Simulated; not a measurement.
# Se: electron bands, by shell

Selenium (Se) in the trigonal space group P3₁21, with a = 4.366 Å and c = 4.954 Å. A PBE calculation with spin–orbit coupling by the program (a plane-wave cutoff of 420 eV and 6 × 6 × 6 k-points). The size of the dots shows how much of each state lies on each shell, as shares of the weight projected on atoms.

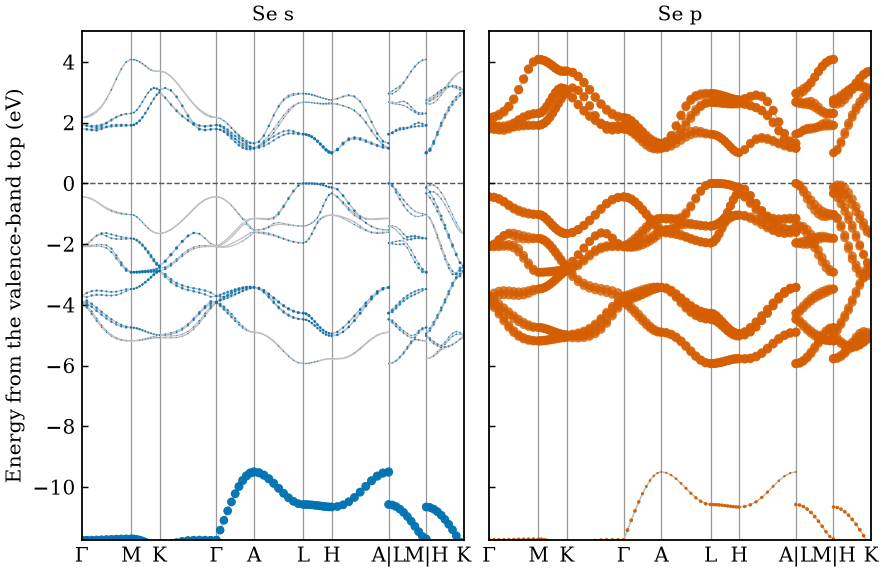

At the valence-band top, between L and H (about 10 % of the way from L), 94 % of the weight lies on Se p and 6 % on Se s. At the conduction-band bottom, at H, 88 % of the weight lies on Se p and 12 % on Se s. On the lines shown, the highest filled state is between L and H (about 10 % of the way from L), the lowest empty one at H. That makes an indirect gap of 1.01 eV. Vertical transitions start at 1.13 eV, at H. PBE as a rule gives too small a gap, so the measured one is probably larger.

Measured cost: 3.3 min on 2 threads of Arm Neoverse V1, shared host (SCF, bands and DOS, PBE, spin-orbit, Se, 3 atoms, k-mesh 6×6×6, cutoff 420 eV, dense mesh 12×12×10).
